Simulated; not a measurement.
# BFH₄O₂Si: single points with varied inputs

Aim: run BFH₄O₂Si under a spread of inputs, and see what each costs and gives.

The runs use an electronic-structure code, Gaussian basis; the settings change from run to run.

## (1) The molecule

The geometry comes from an earlier relaxation with PBE0-D4 in a triple-zeta def2 set; it is a stationary point, not always the lowest conformer.

SMILES `B[Si](O)(O)F`, 9 atoms, charge 0, spin multiplicity 1.

Atoms are counted from 1 here; the program's logs count them from 0.

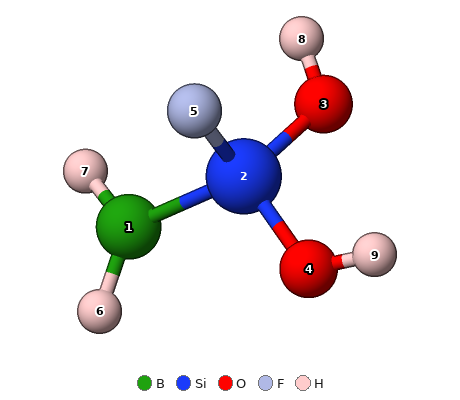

The structure; boron green, silicon blue, oxygen red, fluorine light blue, hydrogen pink; atoms are numbered from 1 in the order of the file.

## (2) revPBE/x2c-TZVPPall

Options: a point charge of -1.00 e beside it, D4 dispersion.

The input, in.yaml:

```yaml
crystal:
  periodic: [false, false, false]
  atoms:
    - {symbol: B, position_ang: [-0.435216, 0.357492, -1.532794]}
    - {symbol: Si, position_ang: [0.120045, 0.111776, 0.377612]}
    - {symbol: O, position_ang: [0.892299, -1.295766, 0.706443]}
    - {symbol: O, position_ang: [-1.163533, 0.176745, 1.373675]}
    - {symbol: F, position_ang: [1.140920, 1.309218, 0.693136]}
    - {symbol: H, position_ang: [-1.501153, 0.798840, -1.838423]}
    - {symbol: H, position_ang: [0.319085, 0.073559, -2.416566]}
    - {symbol: H, position_ang: [1.774755, -1.419022, 0.353724]}
    - {symbol: H, position_ang: [-1.058703, -0.159042, 2.266092]}
basis:
  gaussian: {orbitals: x2c-TZVPPall, point_charges: [{charge: -1.00, position_ang: [6.403, -0.623, 0.692]}]}
hamiltonian: {xc: {name: revPBE}, dispersion: d4}
```

On the command line:

```sh
dft run in.yaml --threads 2 --pin off --events-out ev --progress --plain --max-ram 4352MiB
```

What it wrote:

```text
Functional definition: revPBE
  name "revPBE"
  cite "Zhang & Yang, Phys. Rev. Lett. 80, 890 (1998) doi:10.1103/PhysRevLett.80.890"
  cite "Perdew, Burke & Ernzerhof, Phys. Rev. Lett. 77, 3865 (1996) doi:10.1103/PhysRevLett.77.3865"
  parameter kappa = 1.245
  parameter beta = 0.06672455060314922
  exchange = pbe_x(kappa = kappa, mu = beta*pi^2/3)
  correlation = pbe_c(beta = beta)
1166 factors; their error is unknown
mean field evaluation 1: about -15442.7563 eV, gradient 8.8e1 eV
mean field evaluation 2: about -15380.8511 eV, gradient 1.9e2 eV
mean field evaluation 4: about -15454.7637 eV, gradient 1.5e1 eV
mean field evaluation 8: about -15455.1147 eV, gradient 2.1e-1 eV
mean field evaluation 16: about -15455.0911 eV, gradient 2.3e-4 eV
mean field -15455.09109843 eV, -567.9641220302 hartree, gradient 4.6e-5 eV, S^2 0.000000; 0 other end points of the search recorded, 0 dependent functions left out
reference -15455.09115197 eV, -567.9641239977 hartree; 24, 24 occupied and 198, 198 virtual orbitals, 1166 factors
Total energy: -15455.61501267 eV, -567.9833755234 hartree
Relativity: scalar
```

Run time: 2.6 s. Hardware: 2 threads of Arm Neoverse V2, shared host; peak memory 0.4 GiB.

## (3) PBE/cc-pVTZ-DK

Options: D3(BJ) with three-body dispersion.

in.yaml: that of step 2 with these lines changed.

```diff
@@ -13,3 +13,4 @@
 basis:
-  gaussian: {orbitals: x2c-TZVPPall, point_charges: [{charge: -1.00, position_ang: [6.403, -0.623, 0.692]}]}
-hamiltonian: {xc: {name: revPBE}, dispersion: d4}
+  gaussian: {orbitals: cc-pVTZ-DK}
+hamiltonian: {xc: {name: PBE}, dispersion: d3bjatm}
+output: {forces: true}
```

Same command.

What it wrote:

```text
Functional definition: PBE
  name "PBE"
  cite "Perdew, Burke & Ernzerhof, Phys. Rev. Lett. 77, 3865 (1996) doi:10.1103/PhysRevLett.77.3865"
  parent pbe
  parameter kappa = 0.804
  parameter beta = 0.06672455060314922
  exchange = pbe_x(kappa = kappa, mu = beta*pi^2/3)
  correlation = pbe_c(beta = beta)
1202 factors; their error is unknown
mean field evaluation 1: about -15434.2574 eV, gradient 8.9e1 eV
mean field evaluation 2: about -15384.0355 eV, gradient 1.8e2 eV
mean field evaluation 4: about -15446.1776 eV, gradient 1.4e1 eV
mean field evaluation 8: about -15446.4430 eV, gradient 2.0e-1 eV
mean field evaluation 16: about -15446.3869 eV, gradient 6.0e-3 eV
mean field -15446.38690672 eV, -567.6442488848 hartree, gradient 5.7e-5 eV, S^2 0.000000; 0 other end points of the search recorded, 0 dependent functions left out
the calculation of the forces begins
reference -15446.38694817 eV, -567.6442504081 hartree; 24, 24 occupied and 186, 186 virtual orbitals, 1202 factors
Total energy: -15446.54203762 eV, -567.6499498404 hartree
Relativity: scalar
Atom 0 at    -0.435216     0.357492    -1.532794 Å, force    -0.000259    -0.010454     0.066676 eV/Å
Atom 1 at     0.120045     0.111776     0.377612 Å, force    -0.251974    -0.052278    -0.732732 eV/Å
Atom 2 at     0.892299    -1.295766     0.706443 Å, force    -0.076395    -0.670256     0.350017 eV/Å
Atom 3 at    -1.163533     0.176745     1.373675 Å, force    -0.738653     0.195814     0.028930 eV/Å
Atom 4 at     1.140920     1.309218     0.693136 Å, force     0.604108     0.738013     0.164094 eV/Å
Atom 5 at    -1.501153     0.798840    -1.838423 Å, force    -0.110628     0.043444    -0.038029 eV/Å
Atom 6 at     0.319085     0.073559    -2.416566 Å, force     0.077105    -0.022653    -0.081952 eV/Å
Atom 7 at     1.774755    -1.419022     0.353724 Å, force     0.427552    -0.051490    -0.191377 eV/Å
Atom 8 at    -1.058703    -0.159042     2.266092 Å, force     0.069144    -0.170140     0.434375 eV/Å
Dipole moment:     0.162830    -0.232491    -0.010346 e Å
```

It took 3 s on 2 threads of Arm Neoverse V2, shared host; peak memory 0.4 GiB.

Largest force 0.968 eV/Å, dipole 1.36 D.

## (4) PBEsol/aug-pcseg-2

Options: charge +1, multiplicity 2, atoms shaken by 0.03 Å, D3(BJ) dispersion, the search for lower states set to off.

The input, in.yaml:

```yaml
crystal:
  periodic: [false, false, false]
  atoms:
    - {symbol: B, position_ang: [-0.482952, 0.369320, -1.560553]}
    - {symbol: Si, position_ang: [0.129673, 0.082569, 0.416175]}
    - {symbol: O, position_ang: [0.861864, -1.340764, 0.707073]}
    - {symbol: O, position_ang: [-1.143221, 0.189000, 1.322561]}
    - {symbol: F, position_ang: [1.132958, 1.296666, 0.768772]}
    - {symbol: H, position_ang: [-1.531311, 0.824837, -1.858309]}
    - {symbol: H, position_ang: [0.285777, 0.058610, -2.389430]}
    - {symbol: H, position_ang: [1.798381, -1.400559, 0.318619]}
    - {symbol: H, position_ang: [-1.069759, -0.147664, 2.243288]}
basis:
  gaussian: {orbitals: aug-pcseg-2}
total_charge: 1
magnetization: {spin_polarized: true, initial_magnetization: 1}
hamiltonian: {xc: {name: PBEsol}, dispersion: d3bj}
scf: {lower_state_search: off}
output: {forces: true}
```

Same command.

What it wrote:

```text
Functional definition: PBEsol
  name "PBEsol"
  cite "Perdew et al., Phys. Rev. Lett. 100, 136406 (2008) doi:10.1103/PhysRevLett.100.136406"
  cite "Perdew, Burke & Ernzerhof, Phys. Rev. Lett. 77, 3865 (1996) doi:10.1103/PhysRevLett.77.3865"
  parent pbesol
  exchange = pbesol_x
  correlation = pbesol_c
these checks for a lower state are left out or cut short: stability, starts, cluster_reference, orbital_swaps, neighbouring_geometries, increment
1363 factors; their error is unknown
mean field evaluation 1: about -15351.9744 eV, gradient 8.6e1 eV
mean field evaluation 2: about -15167.6880 eV, gradient 2.0e2 eV
mean field evaluation 4: about -15368.1900 eV, gradient 3.5e1 eV
mean field evaluation 8: about -15375.0239 eV, gradient 2.3e0 eV
mean field evaluation 16: about -15375.0032 eV, gradient 5.2e-4 eV
mean field -15375.00318068 eV, -565.0209453387 hartree, gradient 7.6e-6 eV, S^2 0.752014; 0 other end points of the search recorded, 0 dependent functions left out
the calculation of the forces begins
reference -15375.00324548 eV, -565.0209477199 hartree; 24, 23 occupied and 302, 303 virtual orbitals, 1363 factors
Total energy: -15375.06464314 eV, -565.0232040423 hartree
Atom 0 at    -0.482952     0.369320    -1.560553 Å, force    -0.361065     0.083445    -1.366388 eV/Å
Atom 1 at     0.129673     0.082569     0.416175 Å, force     1.846374     0.806414     1.959602 eV/Å
Atom 2 at     0.861864    -1.340764     0.707073 Å, force     1.559623    -0.088538    -1.676475 eV/Å
Atom 3 at    -1.143221     0.189000     1.322561 Å, force    -1.434831     0.165363     0.909109 eV/Å
Atom 4 at     1.132958     1.296666     0.768772 Å, force    -0.511843    -0.519747    -1.081766 eV/Å
Atom 5 at    -1.531311     0.824837    -1.858309 Å, force    -0.712211     0.313668     0.796453 eV/Å
Atom 6 at     0.285777     0.058610    -2.389430 Å, force     1.108278    -0.440279    -0.061145 eV/Å
Atom 7 at     1.798381    -1.400559     0.318619 Å, force    -1.134572    -0.290707     0.781043 eV/Å
Atom 8 at    -1.069759    -0.147664     2.243288 Å, force    -0.359753    -0.029619    -0.260433 eV/Å
Dipole moment:    -0.017601    -0.283325    -0.706741 e Å
Checks for a lower state left out: stability, starts, cluster_reference, orbital_swaps, neighbouring_geometries, increment
```

It took 7.5 s on 2 threads of Arm Neoverse V2, shared host; peak memory 0.57 GiB.

Largest force 2.811 eV/Å, ⟨S²⟩ 0.752.

## (5) B3LYP5/aug-cc-pVTZ

Set apart from the defaults: coordinates scaled by 0.96.

The input, in.yaml:

```yaml
crystal:
  periodic: [false, false, false]
  atoms:
    - {symbol: B, position_ang: [-0.417807, 0.343193, -1.471482]}
    - {symbol: Si, position_ang: [0.115243, 0.107305, 0.362507]}
    - {symbol: O, position_ang: [0.856607, -1.243936, 0.678185]}
    - {symbol: O, position_ang: [-1.116991, 0.169675, 1.318728]}
    - {symbol: F, position_ang: [1.095283, 1.256850, 0.665410]}
    - {symbol: H, position_ang: [-1.441107, 0.766886, -1.764886]}
    - {symbol: H, position_ang: [0.306322, 0.070616, -2.319904]}
    - {symbol: H, position_ang: [1.703765, -1.362261, 0.339575]}
    - {symbol: H, position_ang: [-1.016355, -0.152680, 2.175448]}
basis:
  gaussian: {orbitals: aug-cc-pVTZ}
hamiltonian: {xc: {name: B3LYP5}}
output: {forces: true}
```

Launched as before.

What it wrote:

```text
Functional definition: B3LYP5
  name "B3LYP5"
  cite "Stephens, Devlin, Chabalowski & Frisch, J. Phys. Chem. 98, 11623 (1994) doi:10.1021/j100096a001"
  cite "Becke, Phys. Rev. A 38, 3098 (1988) doi:10.1103/PhysRevA.38.3098"
  cite "Lee, Yang & Parr, Phys. Rev. B 37, 785 (1988) doi:10.1103/PhysRevB.37.785"
  cite "Vosko, Wilk & Nusair, Can. J. Phys. 58, 1200 (1980) doi:10.1139/p80-159"
  parameter a0 = 0.2
  parameter ax = 0.72
  parameter ac = 0.81
  exchange = (1 - a0 - ax)*slater_x + ax*b88_x + a0*exact_x
  correlation = (1 - ac)*vwn5_c + ac*lyp_c
1481 factors; their error is unknown
mean field evaluation 1: about -15420.7232 eV, gradient 8.7e1 eV
mean field evaluation 2: about -15402.6908 eV, gradient 1.3e2 eV
mean field evaluation 4: about -15432.2266 eV, gradient 6.3e0 eV
mean field evaluation 8: about -15432.2794 eV, gradient 2.4e-1 eV
mean field evaluation 16: about -15432.2986 eV, gradient 2.8e-4 eV
mean field -15432.29857897 eV, -567.1265123894 hartree, gradient 5.0e-5 eV, S^2 0.000000; 0 other end points of the search recorded, 0 dependent functions left out
the calculation of the forces begins
reference -15432.29887215 eV, -567.1265231636 hartree; 24, 24 occupied and 302, 302 virtual orbitals, 1481 factors
Total energy: -15432.29887215 eV, -567.1265231636 hartree
Atom 0 at    -0.417807     0.343193    -1.471482 Å, force    -0.064853     0.001302    -0.222509 eV/Å
Atom 1 at     0.115243     0.107305     0.362507 Å, force    -0.748791     0.083141    -1.975414 eV/Å
Atom 2 at     0.856607    -1.243936     0.678185 Å, force    -0.464217    -2.292318     1.316912 eV/Å
Atom 3 at    -1.116991     0.169675     1.318728 Å, force    -2.698438     0.876524     0.012215 eV/Å
Atom 4 at     1.095283     1.256850     0.665410 Å, force     2.112649     2.498859     0.636701 eV/Å
Atom 5 at    -1.441107     0.766886    -1.764886 Å, force    -1.024156     0.428619    -0.359508 eV/Å
Atom 6 at     0.306322     0.070616    -2.319904 Å, force     0.688220    -0.252324    -0.904956 eV/Å
Atom 7 at     1.703765    -1.362261     0.339575 Å, force     2.205758    -0.567079    -0.769826 eV/Å
Atom 8 at    -1.016355    -0.152680     2.175448 Å, force    -0.006173    -0.776724     2.266386 eV/Å
Dipole moment:     0.178203    -0.218188    -0.016556 e Å
```

It took 13 s on 2 threads of Arm Neoverse V2, shared host; peak memory 1.2 GiB.

Largest force 3.334 eV/Å, dipole 1.36 D.

## (6) B2GP-PLYP/6-31G*

Options: multiplicity 3, atoms shaken by 0.15 Å.

The input, in.yaml:

```yaml
crystal:
  periodic: [false, false, false]
  atoms:
    - {symbol: B, position_ang: [-0.592065, 0.196111, -1.774363]}
    - {symbol: Si, position_ang: [0.216712, 0.125826, 0.388111]}
    - {symbol: O, position_ang: [0.904717, -1.374847, 0.692959]}
    - {symbol: O, position_ang: [-1.156964, 0.116307, 1.330693]}
    - {symbol: F, position_ang: [1.249937, 1.191029, 0.784608]}
    - {symbol: H, position_ang: [-1.301225, 0.864510, -1.738323]}
    - {symbol: H, position_ang: [0.655023, 0.236097, -2.452886]}
    - {symbol: H, position_ang: [1.657174, -1.378631, 0.342180]}
    - {symbol: H, position_ang: [-1.005119, -0.316331, 2.327958]}
basis:
  gaussian: {orbitals: "6-31G*"}
magnetization: {spin_polarized: true, initial_magnetization: 2}
hamiltonian: {xc: {name: B2GP-PLYP}}
output: {forces: true}
```

The command is unchanged.

What it wrote:

```text
Functional definition: B2GP-PLYP
  name "B2GP-PLYP"
  cite "Karton, Tarnopolsky, Lamère, Schatz & Martin, J. Phys. Chem. A 112, 12868 (2008) doi:10.1021/jp801805p"
  cite "Becke, Phys. Rev. A 38, 3098 (1988) doi:10.1103/PhysRevA.38.3098"
  cite "Lee, Yang & Parr, Phys. Rev. B 37, 785 (1988) doi:10.1103/PhysRevB.37.785"
  parameter a = 0.65
  parameter c = 0.36
  exchange = (1 - a)*b88_x + a*exact_x
  correlation = (1 - c)*lyp_c + c*(mp2_os + mp2_ss)
807 factors; integrals over basis functions are off by at most 9.1e-4 eV
mean field evaluation 1: about -15400.4147 eV, gradient 3.9e1 eV
mean field evaluation 2: about -15400.4523 eV, gradient 3.9e1 eV
mean field evaluation 4: about -15405.9069 eV, gradient 2.4e0 eV
mean field evaluation 8: about -15405.9614 eV, gradient 1.7e-1 eV
mean field evaluation 16: about -15405.9622 eV, gradient 1.0e-3 eV
mean field -15405.96222206 eV, -566.1586691246 hartree, gradient 5.2e-6 eV, S^2 2.005128; 0 other end points of the search recorded, 0 dependent functions left out
9 core orbitals not correlated: weight in the atoms' cores, before any rotation towards them, 1.000 or more for the frozen orbitals, at most 0.000 for the correlated occupied ones
reference -15405.96233377 eV, -566.1586732297 hartree; 16, 14 occupied and 62, 64 virtual orbitals, 807 factors
second order -21.12486577 eV of doubles, -0.00000000 eV of singles
the calculation of the forces begins
Total energy: -15413.56728545 eV, -566.4381500491 hartree
Atom 0 at    -0.592065     0.196111    -1.774363 Å, force     9.722291    -6.568286    -1.263898 eV/Å
Atom 1 at     0.216712     0.125826     0.388111 Å, force    -2.986147    -3.332920     0.101304 eV/Å
Atom 2 at     0.904717    -1.374847     0.692959 Å, force   -10.505036     1.535867     4.047044 eV/Å
Atom 3 at    -1.156964     0.116307     1.330693 Å, force     1.000934    -1.041652     3.075208 eV/Å
Atom 4 at     1.249937     1.191029     0.784608 Å, force     1.785450     2.092851     0.402110 eV/Å
Atom 5 at    -1.301225     0.864510    -1.738323 Å, force    -7.016034     6.645599     0.554101 eV/Å
Atom 6 at     0.655023     0.236097    -2.452886 Å, force    -2.445624    -0.100179     1.836590 eV/Å
Atom 7 at     1.657174    -1.378631     0.342180 Å, force    10.861407    -0.811156    -4.759817 eV/Å
Atom 8 at    -1.005119    -0.316331     2.327958 Å, force    -0.417239     1.579876    -3.992643 eV/Å
Dipole moment:     0.373184    -0.032466     0.392178 e Å
```

Run time: 8 s. Hardware: 2 threads of Arm Neoverse V2, shared host; peak memory 0.4 GiB.

Largest force 11.886 eV/Å, dipole 2.60 D, ⟨S²⟩ 2.005.

## (7) B2PLYP/aug-cc-pVDZ

Set apart from the defaults: charge -1, multiplicity 2, density fitting with def2-universal-jkfit, high accuracy.

The input, in.yaml:

```yaml
crystal:
  periodic: [false, false, false]
  atoms:
    - {symbol: B, position_ang: [-0.435216, 0.357492, -1.532794]}
    - {symbol: Si, position_ang: [0.120045, 0.111776, 0.377612]}
    - {symbol: O, position_ang: [0.892299, -1.295766, 0.706443]}
    - {symbol: O, position_ang: [-1.163533, 0.176745, 1.373675]}
    - {symbol: F, position_ang: [1.140920, 1.309218, 0.693136]}
    - {symbol: H, position_ang: [-1.501153, 0.798840, -1.838423]}
    - {symbol: H, position_ang: [0.319085, 0.073559, -2.416566]}
    - {symbol: H, position_ang: [1.774755, -1.419022, 0.353724]}
    - {symbol: H, position_ang: [-1.058703, -0.159042, 2.266092]}
basis:
  gaussian: {orbitals: aug-cc-pVDZ, fitting: {mean_field: def2-universal-jkfit}}
total_charge: -1
magnetization: {spin_polarized: true, initial_magnetization: 1}
hamiltonian: {xc: {name: B2PLYP}}
accuracy: high
```

Launched as before.

What it wrote:

```text
Functional definition: B2PLYP
  name "B2PLYP"
  cite "Grimme, J. Chem. Phys. 124, 034108 (2006) doi:10.1063/1.2148954"
  cite "Becke, Phys. Rev. A 38, 3098 (1988) doi:10.1103/PhysRevA.38.3098"
  cite "Lee, Yang & Parr, Phys. Rev. B 37, 785 (1988) doi:10.1103/PhysRevB.37.785"
  parameter a = 0.53
  parameter c = 0.27
  exchange = (1 - a)*b88_x + a*exact_x
  correlation = (1 - c)*lyp_c + c*(mp2_os + mp2_ss)
506 factors; integrals over basis functions are off by at most 2.6e-1 eV
mean field evaluation 1: about -15413.7486 eV, gradient 3.1e1 eV
mean field evaluation 2: about -15413.7480 eV, gradient 3.1e1 eV
mean field evaluation 4: about -15418.1255 eV, gradient 3.6e0 eV
mean field evaluation 8: about -15418.1872 eV, gradient 1.2e-1 eV
mean field evaluation 16: about -15418.1880 eV, gradient 1.0e-3 eV
mean field evaluation 32: about -15418.1836 eV, gradient 6.5e-1 eV
mean field -15418.18802530 eV, -566.6079591067 hartree, gradient 9.1e-8 eV, S^2 0.753921; 6 other end points of the search recorded, 0 dependent functions left out
9 core orbitals not correlated: weight in the atoms' cores, before any rotation towards them, 1.000 or more for the frozen orbitals, at most 0.000 for the correlated occupied ones
reference -15418.18805073 eV, -566.6079600412 hartree; 16, 15 occupied and 130, 131 virtual orbitals, 506 factors
second order -26.70909185 eV of doubles, -0.00000000 eV of singles
Total energy: -15425.39950553 eV, -566.8729761170 hartree
```

Run time: 23 s. Hardware: 2 threads of Arm Neoverse V2, shared host; peak memory 0.49 GiB.

⟨S²⟩ 0.754.

## (8) PBE0-DH/aug-pcseg-2

in.yaml: that of step 7 with these lines changed.

```diff
@@ -13,6 +13,4 @@
 basis:
-  gaussian: {orbitals: aug-cc-pVDZ, fitting: {mean_field: def2-universal-jkfit}}
-total_charge: -1
-magnetization: {spin_polarized: true, initial_magnetization: 1}
-hamiltonian: {xc: {name: B2PLYP}}
-accuracy: high
+  gaussian: {orbitals: aug-pcseg-2}
+hamiltonian: {xc: {name: PBE0-DH}}
+output: {forces: true}
```

Launched as before.

What it wrote:

```text
Functional definition: PBE0-DH
  name "PBE0-DH"
  cite "Brémond & Adamo, J. Chem. Phys. 135, 024106 (2011) doi:10.1063/1.3604569"
  cite "Perdew, Burke & Ernzerhof, Phys. Rev. Lett. 77, 3865 (1996) doi:10.1103/PhysRevLett.77.3865"
  parameter a = 1/2
  parameter c = 1/8
  exchange = (1 - a)*pbe_x + a*exact_x
  correlation = (1 - c)*pbe_c + c*(mp2_os + mp2_ss)
2053 factors; integrals over basis functions are off by at most 8.6e-4 eV
mean field evaluation 1: about -15414.9022 eV, gradient 6.6e1 eV
mean field evaluation 2: about -15414.9551 eV, gradient 6.6e1 eV
mean field evaluation 4: about -15421.5310 eV, gradient 4.1e0 eV
mean field evaluation 8: about -15421.5742 eV, gradient 5.1e-1 eV
mean field evaluation 16: about -15421.5746 eV, gradient 7.2e-5 eV
mean field -15421.57463070 eV, -566.7324145595 hartree, gradient 2.9e-6 eV, S^2 0.000000; 0 other end points of the search recorded, 0 dependent functions left out
9 core orbitals not correlated: weight in the atoms' cores, before any rotation towards them, 1.000 or more for the frozen orbitals, at most 0.000 for the correlated occupied ones
reference -15421.57466419 eV, -566.7324157903 hartree; 15, 15 occupied and 302, 302 virtual orbitals, 2053 factors
second order -30.61059579 eV of doubles, -0.00000000 eV of singles
the calculation of the forces begins
Total energy: -15425.40098866 eV, -566.8730306211 hartree
Atom 0 at    -0.435216     0.357492    -1.532794 Å, force    -0.028341     0.013671    -0.112087 eV/Å
Atom 1 at     0.120045     0.111776     0.377612 Å, force     0.099907     0.043747     0.184068 eV/Å
Atom 2 at     0.892299    -1.295766     0.706443 Å, force     0.212943     0.172220    -0.171054 eV/Å
Atom 3 at    -1.163533     0.176745     1.373675 Å, force     0.233039    -0.125473     0.197342 eV/Å
Atom 4 at     1.140920     1.309218     0.693136 Å, force    -0.197738    -0.236433    -0.040904 eV/Å
Atom 5 at    -1.501153     0.798840    -1.838423 Å, force     0.101083    -0.041825     0.037568 eV/Å
Atom 6 at     0.319085     0.073559    -2.416566 Å, force    -0.067395     0.023875     0.086147 eV/Å
Atom 7 at     1.774755    -1.419022     0.353724 Å, force    -0.306951     0.030211     0.131594 eV/Å
Atom 8 at    -1.058703    -0.159042     2.266092 Å, force    -0.046548     0.120007    -0.312675 eV/Å
Dipole moment:     0.154621    -0.230740    -0.069812 e Å
```

Run time: 54 s. Hardware: 2 threads of Arm Neoverse V2, shared host; peak memory 1.4 GiB.

Largest force 0.338 eV/Å, dipole 1.38 D.

[end of part 1 of 2]
